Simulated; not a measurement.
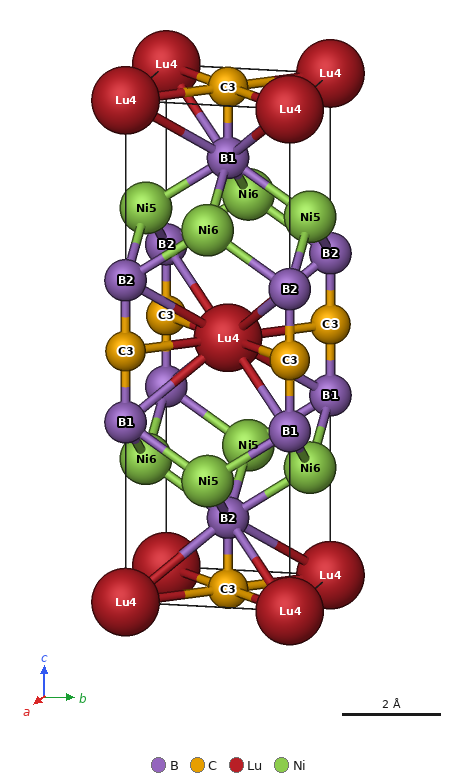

**Figure 1.** The structure (ball-and-stick view of the cell 2 times as large as that of the calculation, set on its symmetry axes, seen slightly off an axis; atoms are numbered from 1 in the order of the input). An atom can appear more than once, as a periodic image.

# Single-point calculation of LuNi$_{2}$B$_{2}$C

LuNi$_{2}$B$_{2}$C (I4/mmm, 6 atoms in the cell), computed with DFT, PBE, plane waves, PAW, no spin polarisation.

The structure derives from a Materials Project entry. Figures and captions count atoms from 1; the log counts them from 0 in places.

**Input**
```yaml
crystal:
  lattice:
    - [-1.7355272088, 1.7355272088, 5.2769352016]
    - [1.7355272088, -1.7355272088, 5.2769352016]
    - [1.7355272088, 1.7355272088, -5.2769352016]
  atoms:
    - { symbol: B, position: [0.3586016752, 0.3586016752, 0.0] }
    - { symbol: B, position: [0.6413983248, 0.6413983248, 0.0] }
    - { symbol: C, position: [0.5, 0.5, 0.0] }
    - { symbol: Lu, position: [0.0, 0.0, 0.0] }
    - { symbol: Ni, position: [0.75, 0.25, 0.5] }
    - { symbol: Ni, position: [0.25, 0.75, 0.5] }
basis:
  ecutwfc: 420
  precision: f64
kpoints:
  mp_grid: { grid: [15, 15, 15] }
hamiltonian:
  xc: pbe
scf:
  occupations: { method: gaussian, width: 0.05 }
  eigensolver: { kind: davidson }
output:
  forces: true
  eigenvalues: true
  stress: true
```

Launch command:
```bash
dft run input.yaml --threads 8 --pin off --max-ram 14336MiB --backend cpu --events-out ev --progress --plain --runs-dir out
```

**Output**
```
basis.fft_grid_basis auto: the FFT boxes are laid along the combinations [[1, 0, 1], [0, 1, 1], [0, 0, 1]] of the cell's own vectors, 3.471, 3.471 and 5.820 Å long. The dense box has 24×24×40 points. Along the cell's own vectors, as sized, it would have 40×40×40, 2.78 times as many. Of the 16 symmetry operations that the crystal satisfies within crystal.symmetry.tolerance (time reversal apart; of a slab, those that keep its plane) the dense box along the cell's own vectors carries 16, and the one as laid loses 12 of those. basis.fft_grid_basis: typed keeps the cell's own vectors: state it where this run's energies or levels are differenced outside the engine with another run's, or held beside a run that keeps those vectors.
Engine: dft, aarch64-unknown-linux-gnu
Pseudopotentials: kind: paw
Pseudopotential: B, paw, valence charge 3, recommended cutoff 420 eV (normal), B.paw
Pseudopotential: C, paw, valence charge 4, recommended cutoff 420 eV (normal), C.paw
Pseudopotential: Lu, paw, valence charge 25, recommended cutoff 420 eV (normal), Lu.paw
Pseudopotential: Ni, paw, valence charge 18, recommended cutoff 420 eV (normal), Ni.paw
Functional definition: PBE
  parameter kappa = 0.804
  parameter beta = 0.06672455060314922
  exchange = pbe_x(kappa = kappa, mu = beta*pi^2/3)
  correlation = pbe_c(beta = beta)
Crystal: 6 atoms, lattice volume = 63.578 Å³
Basis set: ecut = 420 eV, 1225 PW (Γ), FFT grids on a1+a3, a2+a3, a3, exchange–correlation on 48×48×80 points (8 copies of the dense FFT grid, shifted against one another)
Bands: 43, of which v1, the nominal top of the filled ones, is band 36 counted from 1 (35 counted from 0)
Symmetry: 16 space group operations
Space group: I4/mmm (ITA 139), of the structure as read, at distance tolerance 4.0e-5 Å
k-points: 288 of 3375
Non-local potential: B, projectors of the file, l = 0: 2, l = 1: 2, l = 2: 1
Non-local potential: C, projectors of the file, l = 0: 2, l = 1: 2, l = 2: 1
Non-local potential: Lu, projectors of the file, l = 0: 3, l = 1: 2, l = 2: 2, l = 3: 3
Non-local potential: Ni, projectors of the file, l = 0: 3, l = 1: 2, l = 2: 3, l = 3: 1
PAW form: soft (Blöchl's): semilocal exchange-correlation on the pseudo side does not see the compensation charge
PAW one-centre angular grid: B, 110 points (default); XC on 64 Gauss nodes
PAW one-centre angular grid: C, 110 points (default); XC on 64 Gauss nodes
PAW one-centre angular grid: Lu, 590 points (default); XC on 64 Gauss nodes
PAW one-centre angular grid: Ni, 590 points (default); XC on 64 Gauss nodes
Initial density: superposition of atomic densities (neutral atoms: chi_scale 0, normalization atom), corrected by the library's trained network
Initial wavefunctions: pseudopotential atomic-orbital guess
Functional: x = pbe(κ = 0.804, μ = 0.2195149727645171), c = pbe(β = 0.06672455060314922)
SCF iter   1: F=—  HF=-26977.604189 eV  |F-HF|=—  |Δ(HF+E_count)|=         —  Δρ=2.55e-3  dr2=3.87e-3  ethr=1.77e-3  ⟨swp⟩=5.7  Hψ=54825  notcnv=0
preconditioner: auto → Kerker (q_TF=auto, 2.779 Å⁻¹)  [metal: Δε(μ)=0.004 eV  Ē_g=10.529 eV  σ=0.050 eV  W_gap=0.05  n_scr=24 (ndim 8)  ℏωp=33.9 eV  f_vac=0.000  D(μ)=3.94/eV (n_scr^D=32)]
SCF iter   2: F=—  HF=-26977.608354 eV  |F-HF|=—  |Δ(HF+E_count)|=   4.16e-3  Δρ=1.95e-3  dr2=3.11e-3  ethr=5.45e-6  ⟨swp⟩=5.4  Hψ=42716  notcnv=0  defer=49
SCF iter   3: F=—  HF=-26977.608253 eV  |F-HF|=—  |Δ(HF+E_count)|=   1.01e-4  Δρ=8.76e-4  dr2=1.06e-3  ethr=4.38e-6  ⟨swp⟩=2.1  Hψ=22773  notcnv=0  defer=13
iter 4 solved again at ethr=1.21e-7 eV; its pass at ethr=1.49e-6 eV (dr2=8.59e-5 eV) is discarded
SCF iter   4: F=—  HF=-26977.608202 eV  |F-HF|=—  |Δ(HF+E_count)|=   5.07e-5  Δρ=4.09e-4  dr2=8.67e-5  ethr=1.21e-7  ⟨swp⟩=3.1  Hψ=49812  notcnv=0  defer=4
SCF iter   5: F=—  HF=-26977.608130 eV  |F-HF|=—  |Δ(HF+E_count)|=   7.21e-5  Δρ=2.49e-4  dr2=4.82e-5  ethr=1.21e-7  ⟨swp⟩=4.0  Hψ=29898  notcnv=0  defer=1
SCF iter   6: F=—  HF=-26977.608136 eV  |F-HF|=—  |Δ(HF+E_count)|=   6.16e-6  Δρ=9.08e-5  dr2=9.42e-6  ethr=6.79e-8  ⟨swp⟩=4.0  Hψ=27628  notcnv=0  defer=1
SCF iter   7: F=—  HF=-26977.608134 eV  |F-HF|=—  |Δ(HF+E_count)|=   1.96e-6  Δρ=3.22e-5  dr2=8.68e-7  ethr=1.33e-8  ⟨swp⟩=3.2  Hψ=26320  notcnv=0
SCF iter   8: F=—  HF=-26977.608134 eV  |F-HF|=—  |Δ(HF+E_count)|=   4.20e-8  Δρ=2.56e-5  dr2=3.52e-7  ethr=1.22e-9  ⟨swp⟩=3.6  Hψ=26582  notcnv=0
SCF iter   9: F=-26977.608134 eV  HF=-26977.608134 eV  |F-HF|=2.13e-8  |Δ(HF+E_count)|=   4.20e-8  Δρ=6.72e-6  dr2=1.79e-8  ethr=4.96e-10  ⟨swp⟩=3.5  Hψ=23606  notcnv=0
the search or the solves at the SCF's close seem to have found levels that the self-consistency loop had missed (the run counts 1). By its estimate they hold under 1e-12 electrons; where the run keeps them, the occupations were computed again with them
SCF 1 converged in 9 iterations: F = -26977.608134 eV  dr2 = 1.79e-8
  Residual-converged pass: ⟨swp⟩=4.0  Hψ=36095  notcnv=0  max |occ|·‖R‖ = 6.4e-6 eV (tolerance 6.7e-6 eV)  dr2=1.57e-8  dr2_onsite=9.71e-9  max |Δocc| = 3.5e-9
  greatest PAW one-centre occupation: 1.000 electrons in one spin orbital (limit 2), on the Ni atom at site 5 (counted from 0), in its partial waves of l = 1
```

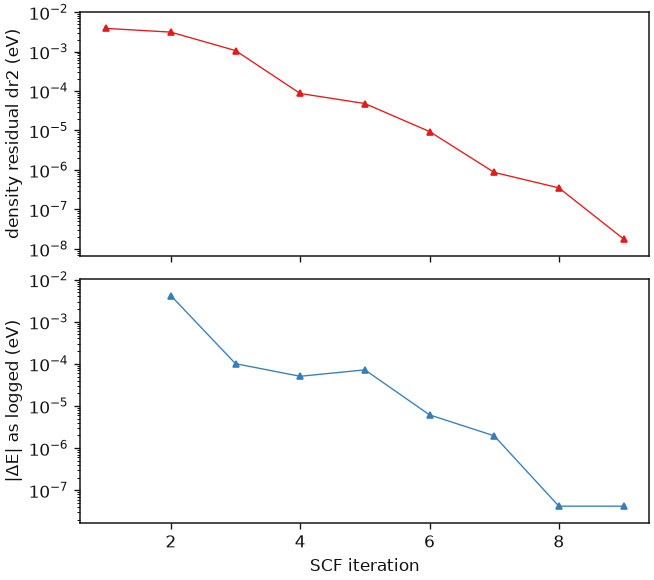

**Figure 2.** Convergence of the self-consistent field: density residual dr2 and size of the energy change against the SCF iteration. The residual falls at every step.

```
SCF converged after 9 iterations
Free energy (F): -26977.608134 eV
Harris-Foulkes:  -26977.608134 eV  (|F-HF|=2.13e-8)
Internal energy: -26977.603148 eV  (E = F + TS)
E sigma→0 (E₀):  -26977.605641 eV
Entropy (-TS):   -0.004986 eV (-0.831 meV/atom)
Fermi energy:    16.221721 eV
--- Per-component energies (eV) ---
  E_band       = -511.657251
  E_kinetic    = 1176.133916
  E_local      = -14493.623511  (includes V_loc(G=0)·N_el)
  E_nonlocal   = 1890.095088
  E_hartree    = 6118.198313
  E_xc         = -504.308853
  E_vxc        = -618.493552  (∫ρ·V_xc dr)
  E_paw        = -10885.479655  (= ΣΔE_a)
  E_vpaw       = -702.184234  (= ΣTr[D̂ρ^β])
  E_aug_tail   = 0.000962  (compensation charges beyond the density's cutoff)
  E_ewald      = -10278.619408
  E_smearing   = -0.004986  (= −TS)
  E_closure    = 0.000000  (closes the sum)
  Σ components = -26977.608134   (vs F -26977.608134, Δ=0.00e0)
--- Forces (eV/Å), atoms counted from 1 ---
  atom   1  B      0.00000000     0.00000000     0.05406824
  atom   2  B      0.00000000     0.00000000    -0.05406824
  atom   3  C     -0.00000000     0.00000000     0.00000000
  atom   4  Lu     0.00000000     0.00000000     0.00000000
  atom   5  Ni     0.00000000     0.00000000     0.00000000
  atom   6  Ni     0.00000000     0.00000000     0.00000000
  max |Σ_I F_I| component: 2.08e-17 eV/Å
--- Stress (GPa, compression-positive) ---
       -0.064311       0.000000      -0.000000
        0.000000      -0.064311       0.000000
        0.000000       0.000000       0.018687
  P = ⅓ Tr σ = -0.0366 GPa (-0.366 kbar)
--- Band table (eV; the first three rows and the last of 288) ---
  k-point 0: bands = ["-87.5073", "-87.4799", "-47.9765", "-47.9765", "-47.8535", "-47.8535", "-47.8478", "-47.8208", "-39.7864", "-10.5305", "-10.4246", "-10.4246", "2.1565", "7.2030", "7.2363", "10.7731", "11.1537", "11.1537", "11.3901", "11.4163", "11.4163", "11.4467", "11.4641", "12.0677", "12.0677", "12.4749", "13.3476", "13.9180", "13.9180", "14.4120", "15.0692", "15.0692", "15.0757", "15.5828", "15.5828", "15.7452", "15.8343", "16.0613", "20.3157", "20.3817", "20.5713", "22.3673", "22.3673"]
  k-point 1: bands = ["-87.5067", "-87.4805", "-47.9772", "-47.9707", "-47.8596", "-47.8530", "-47.8472", "-47.8213", "-39.7855", "-10.5273", "-10.4400", "-10.4360", "2.2516", "7.2351", "7.2958", "10.8174", "11.0968", "11.1635", "11.3900", "11.4167", "11.4172", "11.4423", "11.4620", "11.9375", "12.0463", "12.5330", "13.3822", "13.7615", "13.8980", "14.3962", "14.7006", "14.7216", "15.0423", "15.2032", "15.3350", "16.0179", "16.3151", "16.4474", "20.3090", "20.5170", "21.1502", "21.6965", "22.3337"]
  k-point 2: bands = ["-87.5050", "-87.4821", "-47.9791", "-47.9544", "-47.8765", "-47.8516", "-47.8455", "-47.8230", "-39.7830", "-10.5185", "-10.4812", "-10.4680", "2.5063", "7.2407", "7.5574", "10.8871", "10.9472", "11.1927", "11.3892", "11.4173", "11.4218", "11.4292", "11.4608", "11.7054", "11.9811", "12.6491", "13.2806", "13.4255", "13.7965", "14.1685", "14.3589", "14.3656", "14.8104", "14.9121", "15.0293", "16.2002", "16.5867", "17.5375", "20.2353", "20.7225", "21.1146", "22.2435", "22.2735"]
  k-point 287: bands = ["-87.5070", "-87.4802", "-47.9753", "-47.9752", "-47.8550", "-47.8549", "-47.8475", "-47.8211", "-39.7859", "-10.5341", "-10.4398", "-10.4226", "2.4146", "5.6460", "9.7474", "10.2014", "11.1969", "11.2178", "11.4026", "11.4385", "11.4401", "11.4418", "11.5208", "12.1616", "12.1771", "12.5140", "12.8141", "13.0033", "13.4310", "14.0290", "14.1335", "14.8217", "14.9401", "15.0515", "15.6800", "16.7287", "18.3232", "18.6604", "18.6942", "18.8051", "20.5746", "20.8243", "21.0814"]
```

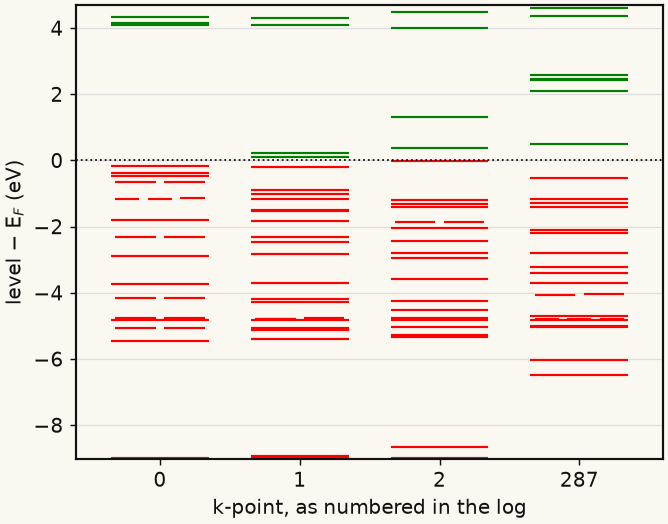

**Figure 3.** Kohn–Sham levels near the Fermi level (dotted) at the few k-points that the log prints; levels within 0.02 eV of each other stand side by side. The system is metallic on the full mesh.

**Summary**

- outcome: converged
- space group (tolerance 0.01 Å): I4/mmm (139)
- electrons treated: 71
- free energy: −26977.6081 eV
- Fermi energy: 16.222 eV
- gap on the k-point mesh: none (metallic)
- pressure: −0.04 GPa
- largest force (length of the vector): 0.054 eV/Å
- hardware: 8 threads of Arm Neoverse V2, 24 GiB of memory available, shared host
- wall time: 8 s (CPU time 61 s)
- peak memory: 0.78 GiB

**Notes**

Settings chosen away from the usual ones: scf.eigensolver.kind set to davidson; basis.precision set to f64; kpoints.mp_grid.grid set to [15, 15, 15] (from [12, 12, 12]). The run has no spin polarisation, so a magnetic state may lie lower.
